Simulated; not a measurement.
# Heat capacity of BAs from its phonons

BAs (space group F4̄3m, No. 216); a = 4.731 Å. The phonons behind the curve were computed with LDA from force constants that density-functional perturbation theory gave on 4 × 4 × 4 wavevectors (a plane-wave cutoff of 420 eV and 8 × 8 × 8 k-points), at the computed lattice constants.

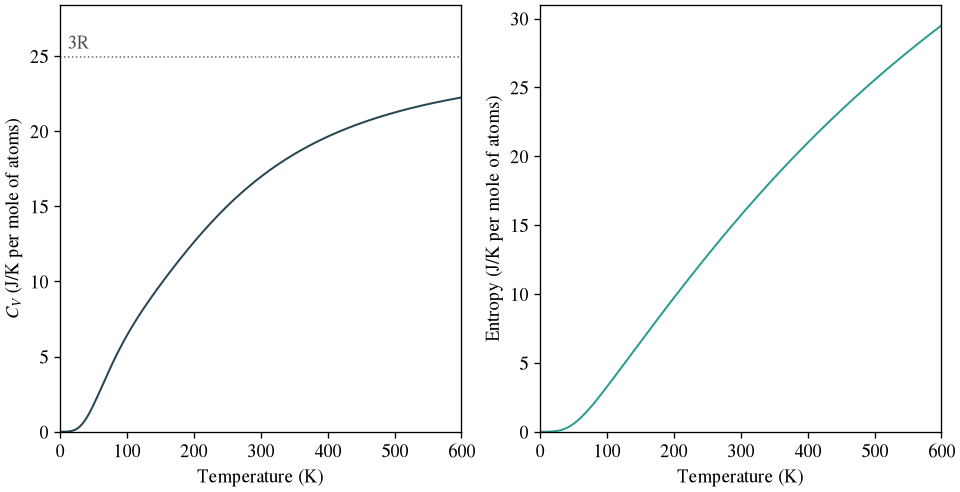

At 300 K the heat capacity is 17.0 J/K per mole of atoms, 68 % of the classical 3R = 24.9. It passes half of the classical value at 198 K. The highest phonon frequency is 742 cm⁻¹, which corresponds to 1067 K: far below that temperature the stiffest modes are hardly excited. The vibrational entropy at 300 K is 15.7 J/K per mole of atoms. All of this is harmonic, at constant volume.

Run time: 76 s on 4 threads of Arm Neoverse N1, shared host (DFPT phonons, LDA, BAs, 2 atoms, k-mesh 8×8×8, cutoff 420 eV, q-mesh 4×4×4).
